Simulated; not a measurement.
# AsH2 (doublet): inputs that go wrong at distance As1–H3 = 3.427 Å

3 inputs are run for AsH2 (doublet) as typed; the log has to tell whether the result can be used and what must change.

Program: an electronic-structure code, Gaussian basis. Level of theory: the settings change from run to run. These are calculated values, not measurements.

17 further runs of the same task are left out: 13 that didn't finish, 4 set aside as unsound or not needed. Runs told in other sessions of the task aren't counted.

## Step 1: The geometry

The geometry derives from a PBE0/def2-TZVP stationary point (not a proven minimum). One bond is set to the value named and the two fragments are kept rigid. No spin-orbit coupling is included. The filled d shell of As may be among the frozen orbitals whatever the setting's name suggests.

3 atoms, charge 0, spin multiplicity 2.

Atoms are counted from 1 here; the program's logs count them from 0.

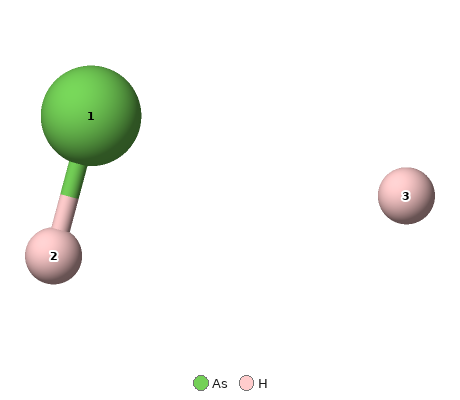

The structure; arsenic green, hydrogen pink; atoms are numbered from 1 in the order of the file.

Geometry (Å):

```xyz
3

As    0.00000   -0.04560   -0.01772
H     0.00000    1.02700   -1.10361
H     0.00000    2.36266    2.42044
```

## Step 2: Attempt 1

Contents of in.yaml:

```yaml
crystal:
  periodic: [false, false, false]
  atoms:
    - {symbol: As, position_ang: [0.050000, 1.327003, -1.103611]}
    - {symbol: H, position_ang: [0.000000, 1.027003, -1.103611]}
    - {symbol: H, position_ang: [0.000000, 2.362665, 2.420436]}
basis:
  gaussian: {orbitals: "6-31G*"}
magnetization: {spin_polarized: true, initial_magnetization: 1}
hamiltonian: {xc: hf}
output: {forces: true, orbitals: {seedname: orbitals}}
```

Command:

```console
$ dft run in.yaml --threads 1 --pin off --events-out ev --progress --plain --max-ram 2393MiB
```

Standard output:

```text
Functional definition: HF
  name "HF"
  cite "Fock, Z. Phys. 61, 126 (1930) doi:10.1007/BF01340294"
  parent pbe
  exchange = exact_x
  correlation = 0
397 factors; integrals over basis functions are off by at most 2.2e-4 eV
mean field evaluation 1: about -60522.6974 eV, gradient 2.4e1 eV
mean field evaluation 2: about -60522.7008 eV, gradient 2.4e1 eV
mean field evaluation 4: about -60526.3343 eV, gradient 4.5e0 eV
mean field evaluation 8: about -60526.1801 eV, gradient 1.4e0 eV
mean field evaluation 16: about -60530.3606 eV, gradient 7.6e-5 eV
mean field evaluation 32: about -60529.9491 eV, gradient 1.5e0 eV
mean field evaluation 64: about -60530.2638 eV, gradient 7.2e-1 eV
mean field evaluation 96: about -60529.3998 eV, gradient 5.2e-1 eV
mean field evaluation 128: about -60528.7450 eV, gradient 2.6e0 eV
mean field evaluation 160: about -60526.1779 eV, gradient 1.4e0 eV
mean field -60530.36063901 eV, -2224.4497245314 hartree, gradient 3.3e-5 eV, S^2 1.754100; 5 other end points of the search recorded, 0 dependent functions left out
the calculation of the forces begins
reference -60530.36063901 eV, -2224.4497245314 hartree; 18, 17 occupied and 21, 22 virtual orbitals, 397 factors
Total energy: -60530.36063901 eV, -2224.4497245314 hartree
Atom 0 at     0.050000     1.327003    -1.103611 Å, force   363.955988  2183.716783    -0.050512 eV/Å
Atom 1 at     0.000000     1.027003    -1.103611 Å, force  -363.955272 -2183.706554     0.066163 eV/Å
Atom 2 at     0.000000     2.362665     2.420436 Å, force    -0.000716    -0.010229    -0.015652 eV/Å
Dipole moment:    -0.031112    -0.184041     0.006941 e Å
```

Wall time 1.3 s (1 thread of Arm Neoverse V2, shared host).

**Diagnosis.** The run converged, which proves nothing about the input. One atom lies on top of another. The shortest distance is 0.30 Å, against 1.53 Å in the geometry of step 1. Its energy belongs to another geometry. Cure: restore its position.

## Step 3: Attempt 2

Contents of in.yaml:

```yaml
crystal:
  periodic: [false, false, false]
  atoms:
    - {symbol: As, position_ang: [0.000000, -0.045602, -0.017716]}
    - {symbol: H, position_ang: [0.000000, 1.027003, -1.103611]}
    - {symbol: H, position_ang: [0.000000, 2.362665, 2.420436]}
basis:
  gaussian: {orbitals: cc-pVDZ, fitting: {mean_field: def2-universal-jkfit}}
magnetization: {spin_polarized: false, initial_magnetization: 1}
correlation: {method: mp2, frozen_orbitals: {As: 0}}
output: {forces: true}
```

Same command.

Standard output:

```text
Functional definition: HF
  name "HF"
  cite "Fock, Z. Phys. 61, 126 (1930) doi:10.1007/BF01340294"
  parent pbe
  exchange = exact_x
  correlation = 0
Error: "frozen_orbitals" has no count for H
```

It took 0.03 s on 1 thread of Arm Neoverse V2, shared host.

**Diagnosis.** The run was refused. The frozen-orbital counts are incomplete or too large. Cure: leave frozen_orbitals out, or give each element a count that its core has.

## Step 4: Attempt 3

Contents of in.yaml:

```yaml
crystal:
  periodic: [false, false, false]
  atoms:
    - {symbol: As, position_ang: [0.000000, -0.045602, -0.017716]}
    - {symbol: H, position_ang: [0.000000, 1.027003, -1.103611]}
    - {symbol: H, position_ang: [0.000000, 2.362665, 2.420436]}
basis:
  gaussian: {orbitals: def2-SVP}
magnetization: {spin_polarized: false, initial_magnetization: 1}
hamiltonian: {pseudopotentials: {relativity: scalar}}
correlation: {method: ccsd_t, frozen_orbitals: {As: 20}}
```

Same command.

Standard output:

```text
Functional definition: HF
  name "HF"
  cite "Fock, Z. Phys. 61, 126 (1930) doi:10.1007/BF01340294"
  parent pbe
  exchange = exact_x
  correlation = 0
Error: "frozen_orbitals" has no count for H
```

It took 0.03 s on 1 thread of Arm Neoverse V2, shared host.

What is wrong: The run was refused. The frozen-orbital counts are incomplete or too large. To mend it, leave frozen_orbitals out, or give each element a count that its core has.

## Step 5: Summary

```tsv
attempt	level	ended	cause	time
1	HF (UHF)/6-31G*	converged	one atom lies on top of another	1.3 s
2	MP2 on ROHF/cc-pVDZ	refused	the frozen-orbital counts are incomplete or too large	0.03 s
3	CCSD(T) on ROHF/def2-SVP	refused	the frozen-orbital counts are incomplete or too large	0.03 s
```

1 converged, 2 refused. The input that converges on a wrong geometry or spin is the dangerous one: no error points at it, so geometry and ⟨S²⟩ have to be checked.
